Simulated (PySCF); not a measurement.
# CdH radical: EPR parameters

What do calculations give for the EPR parameters of CdH radical (`[CdH]`)?

Computed with PySCF 2.14.0 and routines of our own; the level stands in each step. Atoms count from 0.

**What was measured.**

Aldegunde, Hutson, Hyperfine structure of 2Sigma molecules containing alkaline-earth atoms, arXiv:1711.09467 reports, for the gas: a(iso) of 111Cd -3766.3 MHz.

How close the calculation comes is told below.

## 1. The system as given

2 atoms, charge 0, multiplicity 2; geometry from: GFN2-xTB.

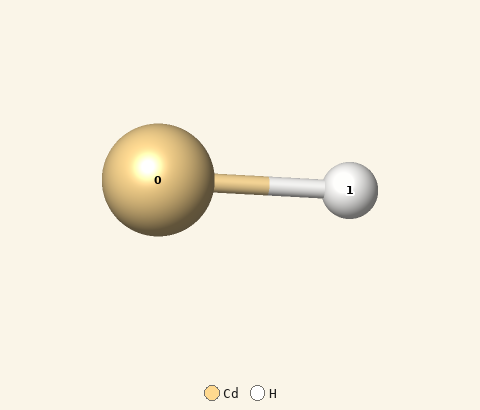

The starting geometry (cadmium orange, hydrogen white); sticks join atoms by distance alone.

## 2. Optimising the geometry at PBE0-D3(BJ)/def2-SVP

The job: settings as JSON, then the geometry in Å.

```
{"job": {"xc": "PBE0", "basis": "def2-SVP", "d3": "d3bj", "grid": 1, "maxiter": 30, "shake": 0.01, "kind": "geom"}, "charge": 0, "multiplicity": 2}
Cd     1.037330    -0.029640     0.002770
H     -1.019840     0.000830    -0.014900
```

Run with:

```console
$ OMP_NUM_THREADS=1 python heavy_run.py task.json out
```

This one command runs all jobs of the session in turn.

The program printed:

```text
step   0  E = -168.25697151  max force = 0.018885
step   1  E = -168.26275506  max force = 0.009400
step   2  E = -168.26350557  max force = 0.002123
step   3  E = -168.26353297  max force = 0.000441
step   4  E = -168.26353433  max force = 0.000013
optimisation converged
```

Run time: 2.5 s. Hardware: 1 thread of Arm Neoverse V2, shared host; peak memory 0.24 GiB.

Along the way:

```
step  energy from step 0 (eV)  largest force component (eV/Å)
   0                   0.0000                          0.9711
   1                  -0.1574                          0.4834
   2                  -0.1778                          0.1092
   3                  -0.1785                          0.0227
   4                  -0.1786                          0.0007
```

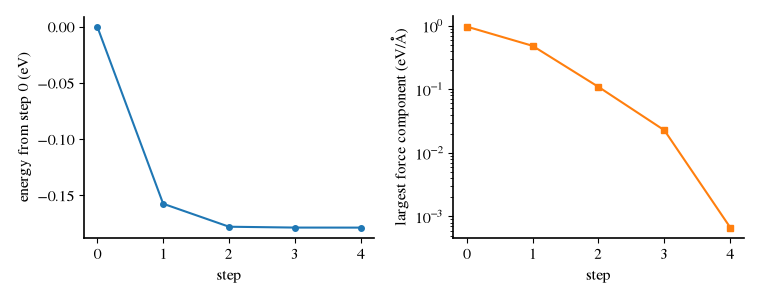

Energy and force, step by step.

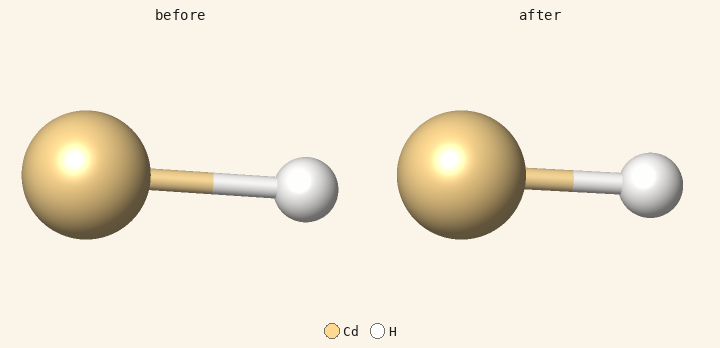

Before and after, at one scale.

The bond:

```
  bond  before (Å)  after (Å)  change (Å)
Cd0–H1       2.057      1.777      -0.280
```

The next job starts from the end point, and lists it.

```
                         at the end point         value
  point group (found at 0.08 Å tolerance)         Cinfv
rotational constants (GHz, main isotopes)  160.1, 160.1
                        dipole moment (D)          0.72
                                     ⟨S²⟩         0.758
```

## 3. EPR parameters: BP86/pcH-1 Cd:dyall-v2z (BP86), spin–orbit

The job: settings as JSON, then the geometry in Å.

```
{"job": {"kind": "hepr", "xc": "BP86", "basis": {"default": "pcH-1", "Cd": "dyall-v2z"}, "rel": "so"}, "charge": 0, "multiplicity": 2}
Cd     0.897439    -0.007408    -0.004466
H     -0.879933    -0.021411    -0.007696
```

With the program's defaults for keys left out, this is: BP86/pcH-1 Cd:dyall-v2z EPR parameters from three collinear SCF solutions, X2C with spin-orbit coupling, screened-nuclear two-electron part, Gaussian nuclei, gas phase.

The program printed:

```text
spin-free SCF
coarse grid: 10680 points
cycle   1  E = -5595.2028746739  dE = -2.201e-01  |g| = 2.600e-01  |ddm| = 9.757e-01
cycle   2  E = -5595.1637066701  dE =  3.917e-02  |g| = 4.624e-01  |ddm| = 7.621e-01
cycle   3  E = -5595.2246806315  dE = -6.097e-02  |g| = 2.486e-02  |ddm| = 4.204e-01
cycle   4  E = -5595.2248671951  dE = -1.866e-04  |g| = 2.016e-02  |ddm| = 5.206e-02
cycle   5  E = -5595.2249625538  dE = -9.536e-05  |g| = 5.775e-03  |ddm| = 1.477e-02
cycle   6  E = -5595.2249815208  dE = -1.897e-05  |g| = 1.177e-03  |ddm| = 1.122e-02
cycle   7  E = -5595.2249825917  dE = -1.071e-06  |g| = 4.235e-04  |ddm| = 2.542e-03
final grid: 19776 points
cycle   8  E = -5595.2245943102  dE = -6.735e-06  |g| = 1.913e-03  |ddm| = 1.423e-03
cycle   9  E = -5595.2245940905  dE =  2.198e-07  |g| = 1.115e-03  |ddm| = 1.851e-03
cycle  10  E = -5595.2245942801  dE = -1.896e-07  |g| = 8.234e-04  |ddm| = 1.883e-03
cycle  11  E = -5595.2245944916  dE = -2.115e-07  |g| = 5.562e-05  |ddm| = 7.743e-04
cycle  12  E = -5595.2245944920  dE = -4.102e-10  |g| = 1.088e-05  |ddm| = 2.935e-05
converged SCF energy = -5595.2245944920
two-component SCF, magnetisation along principal axis 1
cycle   1  E = -5594.7226809186  dE = -5.595e+03  |FDS-SDF| = 8.119e+01
cycle   2  E = -5595.8609105917  dE = -1.138e+00  |FDS-SDF| = 4.602e-02
cycle   3  E = -5595.8609127846  dE = -2.193e-06  |FDS-SDF| = 1.023e-02
cycle   4  E = -5595.8609120740  dE =  7.106e-07  |FDS-SDF| = 6.869e-03
cycle   5  E = -5595.8609145011  dE = -2.427e-06  |FDS-SDF| = 1.727e-03
cycle   6  E = -5595.8609148042  dE = -3.031e-07  |FDS-SDF| = 1.156e-04
cycle   7  E = -5595.8609148074  dE = -3.172e-09  |FDS-SDF| = 5.070e-05
converged, E = -5595.8609148074
two-component SCF, magnetisation along principal axis 2
cycle   1  E = -5594.7226809186  dE = -5.595e+03  |FDS-SDF| = 8.119e+01
cycle   2  E = -5595.8609136980  dE = -1.138e+00  |FDS-SDF| = 4.603e-02
cycle   3  E = -5595.8609158745  dE = -2.177e-06  |FDS-SDF| = 1.024e-02
cycle   4  E = -5595.8609151369  dE =  7.376e-07  |FDS-SDF| = 6.902e-03
cycle   5  E = -5595.8609176131  dE = -2.476e-06  |FDS-SDF| = 1.730e-03
cycle   6  E = -5595.8609179199  dE = -3.068e-07  |FDS-SDF| = 1.141e-04
cycle   7  E = -5595.8609179229  dE = -3.055e-09  |FDS-SDF| = 5.093e-05
converged, E = -5595.8609179229
two-component SCF, magnetisation along principal axis 3
cycle   1  E = -5594.7226809185  dE = -5.595e+03  |FDS-SDF| = 8.119e+01
cycle   2  E = -5595.8609136979  dE = -1.138e+00  |FDS-SDF| = 4.603e-02
cycle   3  E = -5595.8609158744  dE = -2.177e-06  |FDS-SDF| = 1.024e-02
cycle   4  E = -5595.8609151368  dE =  7.377e-07  |FDS-SDF| = 6.902e-03
cycle   5  E = -5595.8609176130  dE = -2.476e-06  |FDS-SDF| = 1.730e-03
cycle   6  E = -5595.8609179197  dE = -3.067e-07  |FDS-SDF| = 1.141e-04
cycle   7  E = -5595.8609179228  dE = -3.055e-09  |FDS-SDF| = 5.093e-05
converged, E = -5595.8609179228

g tensor 1.94444 1.94444 2.00091   isotropic 1.96327

Hyperfine (MHz)
atom isotope      a_iso        A1        A2        A3
  0  111Cd    -3517.62   -3829.27   -3361.80   -3361.80
  1     1H      546.17     543.38     547.57     547.57

Field gradients (au) and densities at the nuclei (bohr^-3)
atom        Vxx        Vyy        Vzz        centre      nuclear mean
  0 Cd     1.4237     1.4237    -2.8475     157547.586     153790.614
  1 H     -0.0348    -0.0348     0.0695          0.373          0.373
without picture change
  0 Cd                          -3.1511                    327348.768
```

Run time: 8.1 s. Hardware: 1 thread of Arm Neoverse V2, shared host; peak memory 0.35 GiB.

From this job:

```
quantity   value
  g(iso)  1.9633
```

Mulliken spin populations:

```
atom  value (e)
 Cd0       0.64
  H1       0.36
```

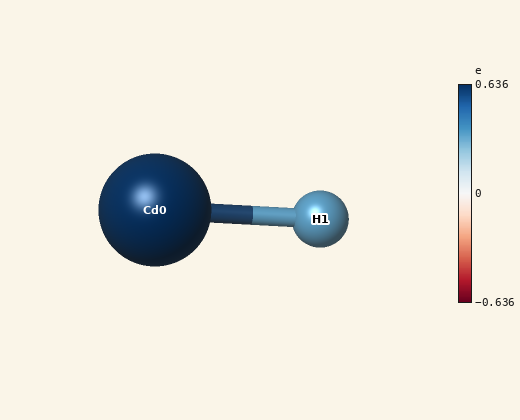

Mulliken spin populations, as colours on the atoms.

The fields below are evaluated on a grid from the run's orbitals.

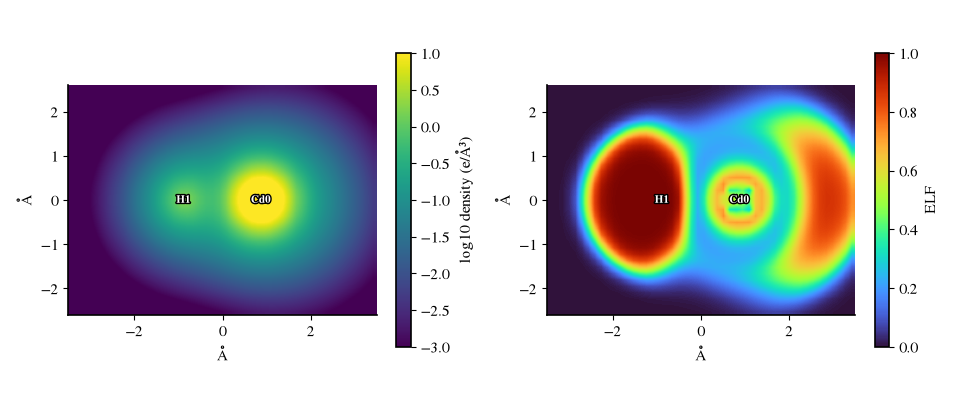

Density (left) and ELF (right) in a plane through or near 2 of the atoms.

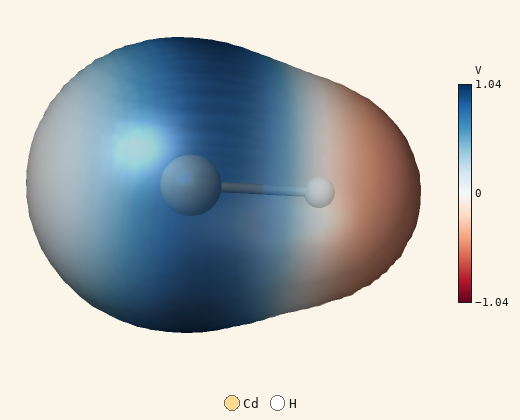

Electrostatic potential on the surface of density 0.002 e/bohr³; red is low, blue high. It runs from -0.51 to 1.04 V.

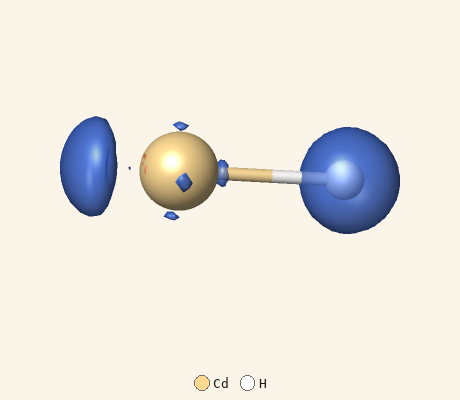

Spin density at ±0.1 e/Å³ (alpha excess blue, beta excess red).

## 4. EPR parameters: PBE/pcH-1 Cd:dyall-v2z (PBE), spin–orbit

The job: settings as JSON, then the geometry in Å.

```
{"job": {"kind": "hepr", "xc": "PBE", "basis": {"default": "pcH-1", "Cd": "dyall-v2z"}, "rel": "so"}, "charge": 0, "multiplicity": 2}
Cd     0.897439    -0.007408    -0.004466
H     -0.879933    -0.021411    -0.007696
```

Level: PBE/pcH-1 Cd:dyall-v2z EPR parameters from three collinear SCF solutions, X2C with spin-orbit coupling, screened-nuclear two-electron part, Gaussian nuclei, gas phase.

The program printed:

```text
spin-free SCF
coarse grid: 10680 points
cycle   1  E = -5594.1246387416  dE = -2.192e-01  |g| = 2.906e-01  |ddm| = 9.779e-01
cycle   2  E = -5594.0850053170  dE =  3.963e-02  |g| = 4.621e-01  |ddm| = 7.753e-01
cycle   3  E = -5594.1469245642  dE = -6.192e-02  |g| = 3.229e-02  |ddm| = 4.549e-01
cycle   4  E = -5594.1469895157  dE = -6.495e-05  |g| = 2.296e-02  |ddm| = 4.120e-02
cycle   5  E = -5594.1471367427  dE = -1.472e-04  |g| = 5.269e-03  |ddm| = 1.879e-02
cycle   6  E = -5594.1471531970  dE = -1.645e-05  |g| = 1.385e-03  |ddm| = 1.127e-02
cycle   7  E = -5594.1471547299  dE = -1.533e-06  |g| = 4.060e-04  |ddm| = 2.703e-03
final grid: 19776 points
cycle   8  E = -5594.1469948816  dE = -2.514e-06  |g| = 2.446e-03  |ddm| = 1.097e-03
cycle   9  E = -5594.1469947337  dE =  1.479e-07  |g| = 1.166e-03  |ddm| = 1.309e-03
cycle  10  E = -5594.1469947864  dE = -5.272e-08  |g| = 1.093e-03  |ddm| = 1.425e-03
cycle  11  E = -5594.1469950043  dE = -2.179e-07  |g| = 2.395e-05  |ddm| = 6.228e-04
cycle  12  E = -5594.1469950047  dE = -4.302e-10  |g| = 1.207e-05  |ddm| = 5.423e-05
converged SCF energy = -5594.1469950047
two-component SCF, magnetisation along principal axis 1
cycle   1  E = -5593.6453130442  dE = -5.594e+03  |FDS-SDF| = 8.117e+01
cycle   2  E = -5594.7828795282  dE = -1.138e+00  |FDS-SDF| = 4.608e-02
cycle   3  E = -5594.7828816869  dE = -2.159e-06  |FDS-SDF| = 1.025e-02
cycle   4  E = -5594.7828809661  dE =  7.208e-07  |FDS-SDF| = 6.896e-03
cycle   5  E = -5594.7828834479  dE = -2.482e-06  |FDS-SDF| = 1.712e-03
cycle   6  E = -5594.7828837498  dE = -3.018e-07  |FDS-SDF| = 1.125e-04
cycle   7  E = -5594.7828837527  dE = -2.955e-09  |FDS-SDF| = 5.086e-05
converged, E = -5594.7828837527
two-component SCF, magnetisation along principal axis 2
cycle   1  E = -5593.6453130443  dE = -5.594e+03  |FDS-SDF| = 8.117e+01
cycle   2  E = -5594.7828825302  dE = -1.138e+00  |FDS-SDF| = 4.608e-02
cycle   3  E = -5594.7828846729  dE = -2.143e-06  |FDS-SDF| = 1.026e-02
cycle   4  E = -5594.7828839269  dE =  7.459e-07  |FDS-SDF| = 6.928e-03
cycle   5  E = -5594.7828864562  dE = -2.529e-06  |FDS-SDF| = 1.715e-03
cycle   6  E = -5594.7828867612  dE = -3.051e-07  |FDS-SDF| = 1.112e-04
cycle   7  E = -5594.7828867640  dE = -2.810e-09  |FDS-SDF| = 5.108e-05
converged, E = -5594.7828867640
two-component SCF, magnetisation along principal axis 3
cycle   1  E = -5593.6453130441  dE = -5.594e+03  |FDS-SDF| = 8.117e+01
cycle   2  E = -5594.7828825301  dE = -1.138e+00  |FDS-SDF| = 4.608e-02
cycle   3  E = -5594.7828846727  dE = -2.143e-06  |FDS-SDF| = 1.026e-02
cycle   4  E = -5594.7828839267  dE =  7.460e-07  |FDS-SDF| = 6.928e-03
cycle   5  E = -5594.7828864560  dE = -2.529e-06  |FDS-SDF| = 1.715e-03
cycle   6  E = -5594.7828867610  dE = -3.051e-07  |FDS-SDF| = 1.112e-04
cycle   7  E = -5594.7828867639  dE = -2.858e-09  |FDS-SDF| = 5.108e-05
converged, E = -5594.7828867639

g tensor 1.94547 1.94547 2.00098   isotropic 1.96397

Hyperfine (MHz)
atom isotope      a_iso        A1        A2        A3
  0  111Cd    -3437.93   -3742.81   -3285.48   -3285.48
  1     1H      543.58     540.71     545.02     545.02

Field gradients (au) and densities at the nuclei (bohr^-3)
atom        Vxx        Vyy        Vzz        centre      nuclear mean
  0 Cd     1.4187     1.4187    -2.8373     157372.884     153628.490
  1 H     -0.0348    -0.0348     0.0696          0.372          0.372
without picture change
  0 Cd                          -3.1414                    327008.248
```

It took 7.4 s on 1 thread of Arm Neoverse V2, shared host; peak memory 0.35 GiB.

From this job:

```
quantity   value
  g(iso)  1.9640
```

[end of part 1 of 2]
